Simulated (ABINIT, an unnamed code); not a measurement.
# WN2 (P-6m2): G0W0 with ABINIT, start to end, part 3 of 3

How does a plane-wave GW calculation on WN2 (P-6m2) run from the first input to the gap?

ABINIT 10.8.3.22 (patched build); LDA and many-body steps on it, plane waves. Known limits of the many-body steps: not at the basis limit; no spin-orbit coupling; coarse k mesh.

So far. Step 3 (Bands along the symmetry lines): The gap is 1.179 eV, −0.081 eV from the run before at this level. Step 4 (Empty states on the mesh, 3×3×4 mesh, 30 bands): On this mesh the gap is 1.260 eV.

## (5) Screening, 3×3×4 mesh, 26 bands, screening to 98 eV

The RPA dielectric matrix is built and inverted for each q.

This step: RPA screening on LDA, plane waves, norm-conserving pseudopotentials.

Contents of run.abi:

```
acell 3*1.0 Angstrom
rprim 
  2.916411721865 -0.000000000017 0.000000000000
  -1.458205860918 2.525686639039 0.000000000000
  0.000000000000 0.000000000000 3.901108730000
ntypat 2
znucl 74 7
natom 3
typat 1 2 2
xred 
  0.666666666667 0.333333333333 0.500000000000
  0.000000000000 -0.000000000000 0.818249040000
  0.000000000000 -0.000000000000 0.181750960000
pp_dirpath "pseudos"
pseudos "W.upf, N.upf"
ecut 36
ngkpt 3 3 4
nshiftk 1
shiftk 0 0 0
kptopt 1
chksymbreak 0
istwfk *1
occopt 1
irdwfk 1
optdriver 3
nband 26
ecuteps 3.6
inclvkb 2
awtr 1
symchi 1
indata_prefix "in"
outdata_prefix "out"
tmpdata_prefix "tmp"
```

Launch:

```sh
$ abinit run.abi > log
```

Numbers of over 12 decimals in the logs are rounded to 6 here.

Log:

```text
.Version 10.8.3.22 of ABINIT. v10.8.2 released Aug 2026.

 Symmetries : space group P-6 m 2 (#187); Bravais hP (primitive hexag.)
[... echo of the input left out ...]
== DATASET  1 ==================================================================
-   mpi_nproc: 1, omp_nthreads: -1 (-1 if OMP is not activated)

--- !DatasetInfo
iteration_state: {dtset: 1, }
dimensions: {natom: 3, nkpt: 9, mband: 26, nsppol: 1, nspinor: 1, nspden: 1, mpw: 2041, }
cutoff_energies: {ecut:  36.0, pawecutdg:  -1.0, }
electrons: {nelect:   2.40000000E+01, charge:   0.00000000E+00, occopt:   1.00000000E+00, tsmear:   1.00000000E-02, }

 SCREENING: Calculation of the susceptibility and dielectric matrices

 Based on a program developped by R.W. Godby, V. Olevano, G. Onida, and L. Reining.
 Incorporated in ABINIT by V. Olevano, G.-M. Rignanese, and M. Torrent.
.Using double precision arithmetic ; gwpc =  8

[... cell and pseudopotentials left out ...]
--------------------------------------------------------------------------------

 ==== K-mesh for the wavefunctions ====
 Number of points in the irreducible wedge :     9
[... list of points left out ...]
 Together with 12 symmetry operations and time-reversal symmetry
 yields    36 points in the full Brillouin Zone.

 ==== Q-mesh for the screening function ====
 Number of points in the irreducible wedge :     9
[... list of points left out ...]
 Together with 12 symmetry operations and time-reversal symmetry
 yields    36 points in the full Brillouin Zone.

 setmesh: FFT mesh size selected  =    18x   18x   27
          total number of points  =         8748

 vcoul_init : cutoff-mode = AUXILIARY_FUNCTION
 q-points for optical limit:   1
     1)      0.000010    0.000020    0.000030

- screening: taking advantage of time-reversal symmetry
- Maximum band index for partially occupied states nbvw = 12
- Remaining bands to be divided among processors   nbcw = 14
- Number of bands treated by each node ~14

 Number of electrons calculated from density =   24.0000; Expected =   24.0000
 average of density, n =  0.123765
 r_s =    1.2448
 omega_plasma =   33.9355 [eV]

 calculating chi0 at frequencies [eV] :
  1    0.000000E+00    0.000000E+00
  2    0.000000E+00    3.393554E+01

--------------------------------------------------------------------------------
  q-point number  1        q = ( 0.000000, 0.000000, 0.000000) [r.l.u.]
--------------------------------------------------------------------------------
[... chi0 elements left out ...]
 For q-point:  0.000010 0.000020 0.000030
  dielectric constant =  17.2056
  dielectric constant without local fields =  18.5114

  Average fulfillment of the sum rule on Im[epsilon] for q-point    1 :     31.58  [%]
[... wings left out ...]
  q-point number  2        q = ( 0.333333, 0.000000, 0.000000) [r.l.u.]
--------------------------------------------------------------------------------
[... chi0 elements left out ...]
  Average fulfillment of the sum rule on Im[epsilon] for q-point    2 :     50.17  [%]

 [... 7 further q-points ...]
```

Numbers from this step:

| Item | Value |
| --- | --- |
| ε∞ with local fields, on this mesh, along the program's q direction | 17.21 |
| the same without local fields | 18.51 |
| plasma frequency | 33.94 eV |
| plane waves in the screening matrix | 61 |

Local fields lower ε∞ by 7 %. On a Γ-centred mesh this coarse the value itself is usually too large, while a short band sum pulls it down.

## (6) Self-energy, 3×3×4 mesh, 26 bands, screening to 98 eV

The self-energy is evaluated for the states that the input lists, and the levels follow from it, in one-shot runs by the linearised quasiparticle equation.

This step: G0W0 on LDA, plane waves, norm-conserving pseudopotentials.

Changes to run.abi since step 5:

```diff
@@ -24,8 +24,19 @@
 irdwfk 1
-optdriver 3
+optdriver 4
 nband 26
+gwcalctyp 0
+ecutsigx 36
+symsigma 1
+nkptgw 3
+kptgw 
+  0.3333333333 0.3333333333 0.5000000000
+  0.3333333333 0.3333333333 0.0000000000
+  0.0000000000 0.0000000000 0.0000000000
+bdgw 
+  11 14
+  11 14
+  10 14
 ecuteps 3.6
-inclvkb 2
-awtr 1
-symchi 1
+irdscr 1
+ppmodel 1
 indata_prefix "in"
```

Launch:

```sh
$ abinit run.abi > log
```

Log:

```text
.Version 10.8.3.22 of ABINIT. v10.8.2 released Aug 2026.

 Symmetries : space group P-6 m 2 (#187); Bravais hP (primitive hexag.)
[... echo of the input left out ...]
== DATASET  1 ==================================================================
-   mpi_nproc: 1, omp_nthreads: -1 (-1 if OMP is not activated)

--- !DatasetInfo
iteration_state: {dtset: 1, }
dimensions: {natom: 3, nkpt: 9, mband: 26, nsppol: 1, nspinor: 1, nspden: 1, mpw: 2041, }
cutoff_energies: {ecut:  36.0, pawecutdg:  -1.0, }
electrons: {nelect:   2.40000000E+01, charge:   0.00000000E+00, occopt:   1.00000000E+00, tsmear:   1.00000000E-02, }

 SIGMA: Calculation of the GW corrections

 Based on a program developped by R.W. Godby, V. Olevano, G. Onida, and L. Reining.
 Incorporated in ABINIT by V. Olevano, G.-M. Rignanese, and M. Torrent.
.Using double precision arithmetic ; gwpc =  8

[... cell and pseudopotentials left out ...]
--------------------------------------------------------------------------------

 ==== K-mesh for the wavefunctions ====
 Number of points in the irreducible wedge :     9
[... list of points left out ...]
 Together with 12 symmetry operations and time-reversal symmetry
 yields    36 points in the full Brillouin Zone.

 ==== Q-mesh for screening function ====
 Number of points in the irreducible wedge :     9
[... list of points left out ...]
 Together with 12 symmetry operations and time-reversal symmetry
 yields    36 points in the full Brillouin Zone.

 vcoul_init : cutoff-mode = AUXILIARY_FUNCTION
 q-points for optical limit:   1
     1)      0.000010    0.000020    0.000030
 setmesh: FFT mesh size selected  =    25x   25x   40
          total number of points  =        25000

 Number of electrons calculated from density =   24.0000; Expected =   24.0000
 average of density, n =  0.123765
 r_s =    1.2448
 omega_plasma =   33.9355 [eV]

 === KS Band Gaps ===
  >>>> For spin  1
   Minimum direct gap =   1.6519 [eV], located at k-point      :   0.3333  0.3333  0.5000
   Fundamental gap    =   1.2604 [eV], Top of valence bands at :   0.3333  0.3333  0.5000
                                       Bottom of conduction at :   0.3333  0.3333  0.0000
 SIGMA fundamental parameters:
 PLASMON POLE MODEL  1
 number of plane-waves for SigmaX                 2041
 number of plane-waves for SigmaC and W             61
 number of plane-waves for wavefunctions          2041
 number of bands                                    26
 number of independent spin polarizations            1
 number of spinorial components                      1
 number of k-points in IBZ                           9
 number of q-points in IBZ                           9
 number of symmetry operations                      12
 number of k-points in BZ                           36
 number of q-points in BZ                           36
 number of frequencies for dSigma/dE                 9
 frequency step for dSigma/dE [eV]                0.25
 number of omega for Sigma on real axis              0
 max omega for Sigma on real axis  [eV]           0.00
 zcut for avoiding poles [eV]                     0.10

 EPSILON^-1 parameters (SCR file):
 dimension of the eps^-1 matrix on file             61
 dimension of the eps^-1 matrix used                61
 number of plane-waves for wavefunctions          2041
 number of bands                                    26
 number of q-points in IBZ                           9
 number of frequencies                               2
 number of real frequencies                          1
 number of imag frequencies                          1

 matrix elements of self-energy operator (all in [eV])

 Perturbative Calculation

--- !SelfEnergy_ee
iteration_state: {dtset: 1, }
kpoint     : [   0.333,    0.333,    0.500, ]
spin       : 1
KS_gap     :    1.652
QP_gap     :    2.000
Delta_QP_KS:    0.348
data: !SigmaeeData |
     Band     E0 <VxcDFT>   SigX SigC(E0)      Z dSigC/dE  Sig(E)    E-E0       E
       11  10.580 -15.275 -17.954   3.536   0.810  -0.234 -14.580   0.694  11.274
       12  14.224 -17.990 -18.782   2.421   0.812  -0.232 -16.669   1.322  15.545
       13  15.875 -17.786 -12.303  -3.440   0.817  -0.224 -16.116   1.669  17.545
       14  16.050 -17.592 -12.518  -2.781   0.819  -0.220 -15.713   1.879  17.929

--- !SelfEnergy_ee
iteration_state: {dtset: 1, }
kpoint     : [   0.333,    0.333,    0.000, ]
spin       : 1
KS_gap     :    2.046
QP_gap     :    2.860
Delta_QP_KS:    0.815
data: !SigmaeeData |
     Band     E0 <VxcDFT>   SigX SigC(E0)      Z dSigC/dE  Sig(E)    E-E0       E
       11  12.821 -16.371 -17.254   2.319   0.819  -0.221 -15.195   1.176  13.997
       12  13.438 -17.775 -20.404   3.886   0.802  -0.247 -16.767   1.008  14.446
       13  15.484 -17.168 -12.251  -2.695   0.820  -0.219 -15.345   1.822  17.306
       14  18.904 -19.085 -12.191  -4.355   0.805  -0.242 -17.041   2.044  20.948

--- !SelfEnergy_ee
iteration_state: {dtset: 1, }
kpoint     : [   0.000,    0.000,    0.000, ]
spin       : 1
KS_gap     :    2.511
QP_gap     :    3.115
Delta_QP_KS:    0.604
data: !SigmaeeData |
     Band     E0 <VxcDFT>   SigX SigC(E0)      Z dSigC/dE  Sig(E)    E-E0       E
       10  12.115 -17.958 -19.689   3.169   0.805  -0.242 -16.800   1.158  13.274
       11  12.115 -17.958 -19.689   3.169   0.805  -0.242 -16.800   1.158  13.274
       12  13.045 -16.557 -17.248   2.234   0.819  -0.221 -15.293   1.264  14.309
       13  15.556 -17.597 -12.717  -2.595   0.818  -0.223 -15.729   1.868  17.424
       14  15.556 -17.597 -12.717  -2.595   0.818  -0.223 -15.729   1.868  17.424

== END DATASET(S) ==============================================================
================================================================================

 -outvars: echo values of variables after computation  --------
           etotal      0.0000000000E+00
            nband          26
             nkpt           9
          spgroup         187
 [... the other variables as echoed above ...]

 Calculation completed.
```

This step gave:

* G0W0 gap on the points computed: 1.761 eV
* starting gap on the mesh: 1.260 eV
* k of the valence top: 0.3333, 0.3333, 0.5
* k of the conduction bottom: 0.3333, 0.3333, 0
* Z at the valence top: 0.812
* Z at the conduction bottom: 0.82
* least direct G0W0 gap on the computed points: 2.000 eV

The gap on the mesh goes from 1.26 eV to 1.76 eV, a correction of +0.50 eV.

Limits: finite bands, cutoff and mesh; no spin-orbit coupling; coarse k mesh. v1 is the top filled band, c1 the lowest empty one. Levels before and after the correction, in eV, zero at the valence-band top of each column:

|  | conduction bottom | valence top |
| --- | --- | --- |
| Kohn-Sham | 1.26 | 0.00 |
| G0W0 | 1.76 | 0.00 |

|  | level | energy (eV) |
| --- | --- | --- |
| Kohn-Sham | (0.333 0.333 0.5) v2 | -3.644 |
| Kohn-Sham | (0.333 0.333 0.5) v1 | 0.000 |
| Kohn-Sham | (0.333 0.333 0.5) c1 | 1.652 |
| Kohn-Sham | (0.333 0.333 0.5) c2 | 1.827 |
| Kohn-Sham | (0.333 0.333 0) v2 | -1.402 |
| Kohn-Sham | (0.333 0.333 0) v1 | -0.785 |
| Kohn-Sham | (0.333 0.333 0) c1 | 1.260 |
| Kohn-Sham | (0.333 0.333 0) c2 | 4.680 |
| G0W0 | (0.333 0.333 0.5) v2 | -4.271 |
| G0W0 | (0.333 0.333 0.5) v1 | 0.000 |
| G0W0 | (0.333 0.333 0.5) c1 | 2.000 |
| G0W0 | (0.333 0.333 0.5) c2 | 2.384 |
| G0W0 | (0.333 0.333 0) v2 | -1.548 |
| G0W0 | (0.333 0.333 0) v1 | -1.099 |
| G0W0 | (0.333 0.333 0) c1 | 1.761 |
| G0W0 | (0.333 0.333 0) c2 | 5.403 |

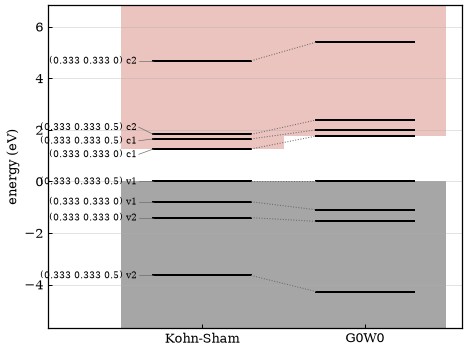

Levels before and after the correction. Shaded: valence and conduction bands.

## (8) Summary of results

* LDA gap: 1.18 eV, indirect
* G0W0 gap on the mesh: 1.76 eV
* G0W0 gap over the zone (rigid shift): 1.68 eV
* GW settings: 3×3×4 mesh, 26 bands, screening to 98 eV, Godby-Needs plasmon pole
* known limits: not at the basis limit; no spin-orbit coupling; coarse k mesh

What this shows: G0W0 moves the gap on the mesh from 1.26 eV to 1.76 eV (+0.50 eV), with Z of 0.81 and 0.82 at the edges. The mesh misses the band edges by 0.08 eV in all; a rigid shift gives 1.68 eV for the zone. Local fields lower the RPA ε∞ on this mesh from 18.51 to 17.21; a Γ-centred mesh this coarse tends to raise both, most where the direct gap is narrow, while a short band sum lowers them. Only 3 of the mesh's irreducible points were corrected, so a valley elsewhere could overtake. Bands and cutoff are finite, so the gap is not at the basis limit. The miss can reach some tenths of an eV and take either sign; the mesh is an error of its own. In the G0W0 run levels were corrected at 3 k points alone, so a gap called «on the mesh» is the least over those, and an edge elsewhere would be missed. A denser mesh or path gives a starting gap of 1.18 eV: the GW mesh misses a band edge, so its gaps are not the fundamental one. The 3×3×4 mesh is coarse for this cell, which bears on the long-range parts of exchange and screening. The many-body steps are scalar-relativistic: spin-orbit coupling is not in them.

[Paths, hosts, dates, memory and timing lines, banners, echoed tables and standing remarks are left out of the program output.]

[Logs are printed without paths, hosts, clocks, repeated set-up lines and the standing remarks that a program may print on its own settings, such as how far it seeks lower states.]

[Runs of the session that timed out or met a known fault of the program may be left out.]

[Hosts, paths, dates, database ids (printed as entryN), source tags and the programs' standing remarks are cut or masked in the printed files.]

[G0W0 gaps are taken among the corrected bands and points alone; a level outside them can change the order at an edge.]

[Where the unnamed code stands beside ABINIT at settings called matched, ABINIT's density can come from a denser mesh and the files from another edition; pairs whose starting gaps differed by over 0.03 eV were left out, so agreement reads better than it is.]
